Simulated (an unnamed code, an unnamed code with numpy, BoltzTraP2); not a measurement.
# Carriers in CsO, part 3 of 4

Wanted: the gap, valleys, effective masses and constant-relaxation-time transport of CsO.

unnamed code; DFT LDA, scalar-relativistic, plane waves, PAW.

So far. Step 4 (Bands over the whole zone): On this path the gap is indirect, 1.50 eV, with the valence top at Γ and the conduction bottom between Γ and Y0. The least direct gap is 1.54 eV. Step 7 (Curvature at the band edges): The refined gap is 1.492 eV, 15 meV under the value on the ground-state mesh, which misses an extremum. Spin–orbit coupling is left out, and with these heavy atoms it can move the edges and change the masses.

### Step 8. Boltzmann transport at constant relaxation time

Boltzmann transport with one relaxation time: doping only moves the chemical potential, and τ drops out of the Seebeck and Hall coefficients.

This step: DFT LDA, scalar-relativistic, plane waves, PAW (unnamed code with numpy post-processing).

This step gave:

```
hole density-of-states mass at 300 K     : 1.72 m_e, all valleys
electron density-of-states mass at 300 K : 1.04 m_e, all valleys; rough where light
gap used                                 : 1.492 eV
```

Rigid bands, constant relaxation time; rows that the mesh does not resolve are left out. Transport, by row, the first 40 of 48 rows:

| T (K) | doping (cm^-3, + holes) | mu - E_VBM (eV) | S x (uV/K) | S y (uV/K) | S z (uV/K) | sigma/tau x (1/(Ω m s)) | sigma/tau y (1/(Ω m s)) | sigma/tau z (1/(Ω m s)) | kappa_e/tau x (W/(m K s)) | kappa_e/tau y (W/(m K s)) | kappa_e/tau z (W/(m K s)) | S² sigma/tau x (W/(m K² s)) | S² sigma/tau y (W/(m K² s)) | S² sigma/tau z (W/(m K² s)) | R_H, B along z (cm³/C) | Lorenz number (1e-8 V²/K²) | conductivity mass (m_e) | minority/majority carriers | mean S with tau ~ 1/DOS (uV/K) |
| --- | --- | --- | --- | --- | --- | --- | --- | --- | --- | --- | --- | --- | --- | --- | --- | --- | --- | --- | --- |
| 300 | -1.00e21 | 1.828 | -30.5 | -32.7 | -28.7 | 3.91e19 | 1.41e19 | 4.18e19 | 2.90e14 | 1.02e14 | 3.05e14 | 3.63e10 | 1.50e10 | 3.45e10 | -0.00496 | 2.45 | 0.89 | 1.10e-32 | 2.2 |
| 300 | -3.00e20 | 1.641 | -62.3 | -60.8 | -62.3 | 1.42e19 | 4.74e18 | 1.51e19 | 9.28e13 | 3.26e13 | 9.96e13 | 5.49e10 | 1.75e10 | 5.86e10 | -0.0175 | 2.2 | 0.745 | 5.10e-29 | -43.8 |
| 300 | -1.00e20 | 1.557 | -127.4 | -110.4 | -125.5 | 4.97e18 | 1.88e18 | 5.37e18 | 2.92e13 | 1.12e13 | 3.17e13 | 8.07e10 | 2.28e10 | 8.46e10 | -0.0563 | 1.97 | 0.692 | 3.90e-27 | -94.6 |
| 300 | -3.00e19 | 1.505 | -216.1 | -194.3 | -213.3 | 1.51e18 | 6.42e17 | 1.66e18 | 8.45e12 | 3.33e12 | 9.22e12 | 7.06e10 | 2.42e10 | 7.54e10 | -0.195 | 1.84 | 0.665 | 9.80e-26 | -169.4 |
| 300 | -1.00e19 | 1.47 | -305.3 | -283.2 | -302.3 | 5.06e17 | 2.23e17 | 5.58e17 | 2.78e12 | 1.10e12 | 3.03e12 | 4.72e10 | 1.79e10 | 5.10e10 | -0.593 | 1.79 | 0.657 | 1.10e-24 | -253.9 |
| 300 | -3.00e18 | 1.437 | -407 | -384.9 | -403.9 | 1.52e17 | 6.80e16 | 1.68e17 | 8.29e11 | 3.28e11 | 9.05e11 | 2.52e10 | 1.01e10 | 2.74e10 | -1.98 | 1.77 | 0.654 | 1.40e-23 | -353.8 |
| 300 | -1.00e18 | 1.408 | -501.1 | -479 | -497.9 | 5.07e16 | 2.28e16 | 5.60e16 | 2.76e11 | 1.09e11 | 3.01e11 | 1.27e10 | 5.23e9 | 1.39e10 | -5.96 | 1.77 | 0.653 | 1.30e-22 | -447.4 |
| 300 | -1.00e17 | 1.348 | -699.2 | -677.1 | -696.1 | 5.07e15 | 2.28e15 | 5.60e15 | 2.76e10 | 1.09e10 | 3.01e10 | 2.48e9 | 1.05e9 | 2.72e9 | -59.6 | 1.76 | 0.653 | 1.30e-20 | -645.3 |
| 300 | 1.00e17 | 0.1637 | 762.3 | 761.9 | 755.2 | 1.05e15 | 1.73e15 | 2.12e15 | 5.90e9 | 9.64e9 | 1.10e10 | 6.11e8 | 1.01e9 | 1.21e9 | 62.3 | 1.81 | 1.72 | 1.30e-20 | 708 |
| 300 | 1.00e18 | 0.1041 | 564 | 563.6 | 556.9 | 1.05e16 | 1.73e16 | 2.12e16 | 5.90e10 | 9.65e10 | 1.10e11 | 3.35e9 | 5.50e9 | 6.56e9 | 6.23 | 1.81 | 1.73 | 1.30e-22 | 509.8 |
| 300 | 3.00e18 | 0.0754 | 469.6 | 469.2 | 462.6 | 3.15e16 | 5.19e16 | 6.34e16 | 1.77e11 | 2.90e11 | 3.31e11 | 6.96e9 | 1.14e10 | 1.36e10 | 2.08 | 1.81 | 1.73 | 1.40e-23 | 415.6 |
| 300 | 1.00e19 | 0.0432 | 367 | 366.5 | 359.8 | 1.05e17 | 1.73e17 | 2.11e17 | 5.93e11 | 9.70e11 | 1.11e12 | 1.41e10 | 2.32e10 | 2.73e10 | 0.623 | 1.82 | 1.73 | 1.20e-24 | 313.4 |
| 300 | 3.00e19 | 0.0117 | 275.3 | 274.8 | 267.9 | 3.14e17 | 5.16e17 | 6.27e17 | 1.80e12 | 2.94e12 | 3.34e12 | 2.38e10 | 3.90e10 | 4.50e10 | 0.208 | 1.85 | 1.74 | 1.20e-25 | 223.1 |
| 300 | 1.00e20 | -0.0297 | 181.3 | 180.7 | 173.3 | 1.03e18 | 1.70e18 | 2.03e18 | 6.15e12 | 1.01e13 | 1.13e13 | 3.39e10 | 5.54e10 | 6.10e10 | 0.0623 | 1.93 | 1.78 | 7.10e-27 | 132.5 |
| 300 | 3.00e20 | -0.0847 | 109.6 | 108.8 | 100.5 | 3.00e18 | 4.91e18 | 5.63e18 | 1.92e13 | 3.14e13 | 3.42e13 | 3.60e10 | 5.81e10 | 5.69e10 | 0.0207 | 2.09 | 1.87 | 2.80e-28 | 66.1 |
| 300 | 1.00e21 | -0.1873 | 56.9 | 57.1 | 46.2 | 9.08e18 | 1.48e19 | 1.50e19 | 6.27e13 | 1.03e14 | 9.98e13 | 2.94e10 | 4.80e10 | 3.19e10 | 0.00606 | 2.28 | 2.18 | 1.60e-30 | 19.5 |
| 600 | -1.00e21 | 1.814 | -61.7 | -61.1 | -57.8 | 3.84e19 | 1.36e19 | 4.05e19 | 5.42e14 | 1.82e14 | 5.52e14 | 1.46e11 | 5.07e10 | 1.35e11 | -0.00493 | 2.3 | 0.914 | 1.00e-16 | -10.3 |
| 600 | -3.00e20 | 1.627 | -115.1 | -114.3 | -114.4 | 1.36e19 | 4.66e18 | 1.45e19 | 1.63e14 | 5.87e13 | 1.72e14 | 1.80e11 | 6.09e10 | 1.90e11 | -0.0175 | 2 | 0.775 | 1.20e-14 | -80.3 |
| 600 | -1.00e20 | 1.528 | -195.3 | -185.9 | -194.1 | 4.74e18 | 1.71e18 | 5.10e18 | 5.11e13 | 1.94e13 | 5.47e13 | 1.81e11 | 5.90e10 | 1.92e11 | -0.0548 | 1.81 | 0.732 | 2.60e-13 | -156.4 |
| 600 | -3.00e19 | 1.45 | -293.8 | -280.3 | -292.1 | 1.44e18 | 5.42e17 | 1.56e18 | 1.49e13 | 5.77e12 | 1.60e13 | 1.25e11 | 4.26e10 | 1.33e11 | -0.187 | 1.73 | 0.715 | 3.80e-12 | -250.3 |
| 600 | -1.00e19 | 1.389 | -386.9 | -372.2 | -385 | 4.84e17 | 1.84e17 | 5.23e17 | 4.93e12 | 1.92e12 | 5.31e12 | 7.24e10 | 2.55e10 | 7.76e10 | -0.564 | 1.7 | 0.71 | 3.80e-11 | -341.7 |
| 600 | -3.00e18 | 1.325 | -490.1 | -474.9 | -488.2 | 1.45e17 | 5.56e16 | 1.57e17 | 1.47e12 | 5.74e11 | 1.59e12 | 3.49e10 | 1.25e10 | 3.75e10 | -1.88 | 1.69 | 0.708 | 4.30e-10 | -444.2 |
| 600 | -1.00e18 | 1.268 | -584.6 | -569.3 | -582.7 | 4.84e16 | 1.86e16 | 5.24e16 | 4.91e11 | 1.91e11 | 5.29e11 | 1.66e10 | 6.02e9 | 1.78e10 | -5.65 | 1.69 | 0.708 | 3.90e-9 | -538.5 |
| 600 | -1.00e17 | 1.148 | -783 | -767.6 | -781 | 4.84e15 | 1.86e15 | 5.25e15 | 4.91e10 | 1.91e10 | 5.29e10 | 2.97e9 | 1.09e9 | 3.20e9 | -56.6 | 1.69 | 0.707 | 3.90e-7 | -736.8 |
| 600 | 1.00e17 | 0.3857 | 859 | 859.2 | 843.4 | 9.73e14 | 1.60e15 | 1.80e15 | 1.08e10 | 1.80e10 | 1.68e10 | 7.18e8 | 1.18e9 | 1.28e9 | 62.1 | 1.74 | 1.94 | 3.90e-7 | 794.5 |
| 600 | 1.00e18 | 0.2666 | 660.6 | 660.9 | 645.1 | 9.73e15 | 1.60e16 | 1.80e16 | 1.08e11 | 1.80e11 | 1.68e11 | 4.25e9 | 6.97e9 | 7.47e9 | 6.21 | 1.74 | 1.94 | 3.90e-9 | 596.2 |
| 600 | 3.00e18 | 0.2096 | 566 | 566.3 | 550.5 | 2.92e16 | 4.79e16 | 5.38e16 | 3.23e11 | 5.41e11 | 5.04e11 | 9.35e9 | 1.54e10 | 1.63e10 | 2.07 | 1.74 | 1.94 | 4.30e-10 | 501.7 |
| 600 | 1.00e19 | 0.1466 | 462.7 | 463 | 447.1 | 9.72e16 | 1.59e17 | 1.79e17 | 1.08e12 | 1.80e12 | 1.68e12 | 2.08e10 | 3.42e10 | 3.58e10 | 0.62 | 1.74 | 1.94 | 3.90e-11 | 398.4 |
| 600 | 3.00e19 | 0.0879 | 369.1 | 369.5 | 353.4 | 2.91e17 | 4.77e17 | 5.33e17 | 3.23e12 | 5.42e12 | 5.03e12 | 3.96e10 | 6.51e10 | 6.66e10 | 0.207 | 1.75 | 1.95 | 4.10e-12 | 305 |
| 600 | 1.00e20 | 0.0191 | 269.2 | 269.6 | 253 | 9.59e17 | 1.57e18 | 1.74e18 | 1.08e13 | 1.82e13 | 1.67e13 | 6.95e10 | 1.14e11 | 1.11e11 | 0.0619 | 1.78 | 1.98 | 3.30e-13 | 205.6 |
| 600 | 3.00e20 | -0.0552 | 184.5 | 185.5 | 167.3 | 2.79e18 | 4.58e18 | 4.89e18 | 3.26e13 | 5.50e13 | 4.90e13 | 9.51e10 | 1.57e11 | 1.37e11 | 0.0205 | 1.86 | 2.07 | 2.60e-14 | 121.8 |
| 600 | 1.00e21 | -0.1681 | 108.4 | 111.5 | 88.2 | 8.45e18 | 1.39e19 | 1.33e19 | 1.05e14 | 1.79e14 | 1.44e14 | 9.93e10 | 1.73e11 | 1.04e11 | 0.00598 | 2 | 2.37 | 8.80e-16 | 44.9 |
| 900 | -1.00e21 | 1.792 | -90.2 | -89.8 | -83.4 | 3.67e19 | 1.28e19 | 3.81e19 | 6.98e14 | 2.52e14 | 6.73e14 | 2.98e11 | 1.03e11 | 2.65e11 | -0.00487 | 2.06 | 0.965 | 3.30e-11 | -27.1 |
| 900 | -3.00e20 | 1.601 | -158.4 | -157.6 | -155.4 | 1.28e19 | 4.44e18 | 1.36e19 | 2.21e14 | 7.96e13 | 2.23e14 | 3.21e11 | 1.10e11 | 3.28e11 | -0.0174 | 1.88 | 0.823 | 1.30e-9 | -109 |
| 900 | -1.00e20 | 1.481 | -242.7 | -237.8 | -240.2 | 4.46e18 | 1.58e18 | 4.76e18 | 7.15e13 | 2.66e13 | 7.32e13 | 2.63e11 | 8.94e10 | 2.75e11 | -0.0538 | 1.76 | 0.783 | 1.80e-8 | -194.5 |
| 900 | -3.00e19 | 1.375 | -343 | -335.9 | -340.5 | 1.36e18 | 4.89e17 | 1.46e18 | 2.11e13 | 7.95e12 | 2.17e13 | 1.60e11 | 5.52e10 | 1.69e11 | -0.182 | 1.71 | 0.768 | 2.40e-7 | -294.1 |
| 900 | -1.00e19 | 1.286 | -436.7 | -428.9 | -434.2 | 4.55e17 | 1.65e17 | 4.87e17 | 7.01e12 | 2.65e12 | 7.22e12 | 8.67e10 | 3.03e10 | 9.19e10 | -0.547 | 1.69 | 0.764 | 2.30e-6 | -387.4 |
| 900 | -3.00e18 | 1.192 | -540.1 | -532 | -537.5 | 1.37e17 | 4.96e16 | 1.46e17 | 2.10e12 | 7.98e11 | 2.17e12 | 3.98e10 | 1.40e10 | 4.23e10 | -1.83 | 1.69 | 0.762 | 2.60e-5 | -490.6 |
| 900 | -1.00e18 | 1.106 | -634.6 | -626.1 | -632 | 4.56e16 | 1.65e16 | 4.89e16 | 7.07e11 | 2.77e11 | 7.34e11 | 1.83e10 | 6.48e9 | 1.95e10 | -5.48 | 1.72 | 0.762 | 2.30e-4 | -585.1 |
| 900 | -1.00e17 | 0.9291 | -822.5 | -784.4 | -815.2 | 4.68e15 | 1.72e15 | 5.03e15 | 1.47e11 | 1.49e11 | 1.97e11 | 3.17e9 | 1.06e9 | 3.34e9 | -52.2 | 4.79 | 0.756 | 0.022 | -775.8 |

Mean of the diagonal. The Seebeck coefficient by p-type doping:

| p-type doping (cm^-3) | 300 K (μV/K) | 600 K (μV/K) | 900 K (μV/K) |
| --- | --- | --- | --- |
| 1.0e17 | 760 | 854 | 772 |
| 1.0e18 | 562 | 656 | 712 |
| 3.0e18 | 467 | 561 | 619 |
| 1.0e19 | 364 | 458 | 516 |
| 3.0e19 | 273 | 364 | 422 |
| 1.0e20 | 178 | 264 | 320 |
| 3.0e20 | 106 | 179 | 231 |
| 1.0e21 | 53.4 | 103 | 144 |

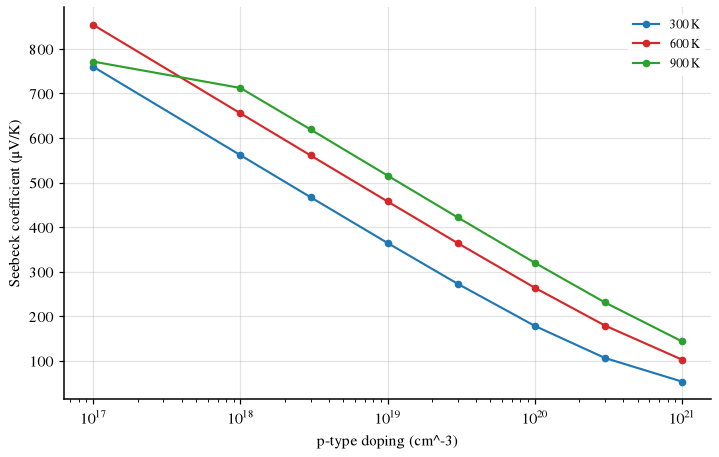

Seebeck coefficient against p-type doping.

The density of states has structure finer than the step of the table below, so its rows give means over 0.5 eV, whole bins alone (the curve runs from -1.5 to 2.98 eV). Peaks (eV: height): -0.74: 12.4, 2.34: 5.04.

Table of density of states by energy, zero at the valence-band maximum; means over each step:

| energy (eV) | density of states (states/eV/cell) |
| --- | --- |
| -1.0 | 1.27 |
| -0.5 | 6.39 |
| 0.0 | 0.334 |
| 0.5 | 0 |
| 1.0 | 0 |
| 1.5 | 0.136 |
| 2.0 | 1.11 |
| 2.5 | 2.84 |

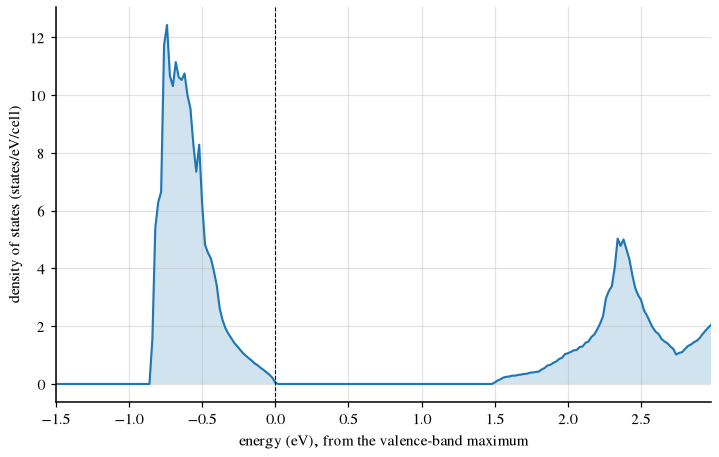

Density of states against energy.

Settings: bands on 12×12×12 points, 1648 star functions (5 a point), sums on 60×77×81; no shift of the gap.

The thermal density-of-states mass of electrons, 1.0 mₑ, agrees with 0.99 mₑ from the curvature and the valley count.

### Step 9. BoltzTraP2

BoltzTraP2 reads the same dense bands, as an independent check.

This step: DFT LDA, scalar-relativistic, plane waves, PAW; rigid bands, constant relaxation time (BoltzTraP2 26.3.1).

On the command line:

```console
> btp2 -vv -n 2 interpolate -m 5 -e -0.1 -E 0.1 boltztrap.boltztrap
> btp2 -vv -n 2 integrate interpolation.bt2 250:800:250
```

Numbers of over 12 decimals in the logs are rounded to 6 here.

The program printed:

```text
[... loader messages cut ...]
INFO    │ successfully loaded a VASP calculation
INFO    │ Fermi energy: 0.267733
INFO    │ Number of independent second-order linear response tensors: 3
INFO    │ Nvalence (before BANDANA) = 30.0
INFO    │ BANDANA output
INFO    │ 13 0.209153 0.220307 True
INFO    │ 14 0.213130 0.240275 True
INFO    │ 15 0.295192 0.352574 True
INFO    │ 16 0.317619 0.385327 True
INFO    │ 17 0.339419 0.418371 True
INFO    │ Nvalence (after BANDANA chops off low and high lying bands) = 4.0
INFO    │ there are 280 irreducible k points in the input
INFO    │ 1400 irreducible k points have been requested
INFO    │ 8 unique rotations
INFO    │ 11200 total k points in the sphere
INFO    │ 1562 irreducible k points have been generated
INFO    │ the interpolation took 0.149 s
INFO    │ about to save the results to <dir>
INFO    │ saving the results took 0.0421 s
INFO    │ successfully loaded a BT2 calculation
INFO    │ Fermi energy: 0.267733
INFO    │ sucessfully loaded interpolation.bt2
INFO    │ rebuilding the bands took 0.208 s
INFO    │ computing the DOS took 0.0833 s
INFO    │ smoothing the DOS took 0.000525 s
INFO    │ Temperatures: [250. 500. 750.]
INFO    │ Fermi level from DFT: 0.267733
INFO    │ Refined Fermi level: 0.267690
INFO    │ Intrinsic chemical potential for each T: [0.26768975 0.26768975 0.26768975]
INFO    │ Chemical potentials: [0.23110737 0.23150285 0.23189834 0.23229382 0.23268931 0.23308479
INFO    │  ...
INFO    │ computing the FD moments took 0.0957 s
INFO    │ trace output file: interpolation.trace
INFO    │ conductivity/seebeck output file: interpolation.condtens
INFO    │ Hall coefficient output file: interpolation.halltens
INFO    │ JSON output file: interpolation.btj
```

Wall time 3.3 s (2 threads of Intel Xeon Platinum 8488C (Sapphire Rapids), shared host); peak memory 0.64 GiB; 3.5 s of CPU time.

(Part 3 of 4 ends here.)

[Launcher and loader lines and one remark on files are left out of these logs.]

[Logs are printed without paths, hosts, clocks, repeated set-up lines and the standing remarks that a program may print on its own settings, such as how far it seeks lower states.]

[Hosts, paths, dates, database ids (printed as entryN), source tags and the programs' standing remarks are cut or masked in the printed files.]
